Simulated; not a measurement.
# Infrared lines of RbBr

RbBr (space group Pm3̄m, No. 221), a = 3.968 Å. Zone-centre modes computed with LDA from force constants that density-functional perturbation theory gave on 2 × 2 × 2 wavevectors. Each line is drawn with a width of 4 cm⁻¹, chosen for the plot; the lines are those of transverse modes, and the longitudinal ones of polar modes lie higher.

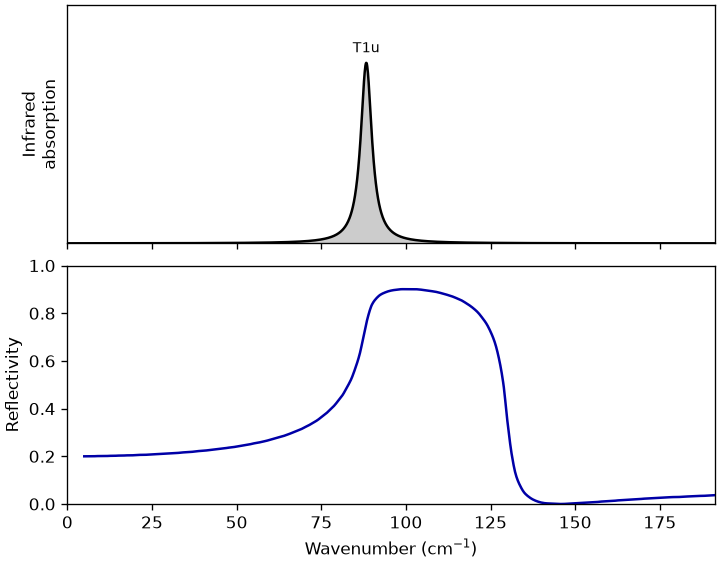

With two atoms in the primitive cell there are 3 optical modes. The two transverse ones lie at 88.3 cm⁻¹; the longitudinal one is lifted by its electric field. The vibrations raise the dielectric constant from 3.17 (electrons alone) to 6.85. By the Lyddane–Sachs–Teller relation the longitudinal partner of the single infrared mode then lies at 130 cm⁻¹. More than 80 % of the light is reflected from about 90 to 120 cm⁻¹: the reststrahlen band. The reflectivity treats each mode as an oscillator whose damping is assumed to be 2 % of its frequency.

RbBr normally takes another structure (Fm3̄m).

The run (DFPT phonons, LDA, RbBr, 2 atoms, k-mesh 6×6×6, cutoff 489.8 eV, q-mesh 2×2×2) took 44 s on 2 threads of Arm Neoverse N1, shared host.
